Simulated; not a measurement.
# Electron bands of MgCdTe₂

MgCdTe₂ (space group P4̄m2, No. 115), a = 4.580 Å and c = 6.436 Å. The bands below were taken from an LDA calculation by the program (a plane-wave cutoff of 420 eV and 6 × 6 × 4 k-points). Dots are the computed points. Zero is the top of the valence band.

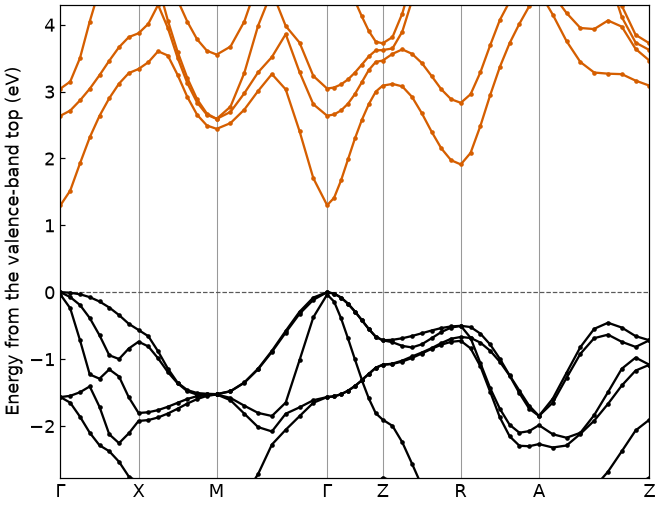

Both band edges lie at Γ on this path. The gap is 1.30 eV and direct on this path, to within 0.01 eV. LDA as a rule gives too small a gap, so the measured one is probably larger. No spin–orbit coupling is included, which for Te changes the bands noticeably. Whether MgCdTe₂ takes this structure at room conditions isn't tested here.

What the underlying runs cost (LDA, MgCdTe2, 4 atoms, k-mesh 6×6×4, cutoff 420 eV), all on 2 threads of AMD EPYC 9R45 (Zen 5), shared host:

| run | dense mesh | wall time |
| --- | --- | --- |
| SCF | – | 2.1 s |
| SCF, dense-mesh levels and bands, from a saved state | 12×12×10 | 12 s |
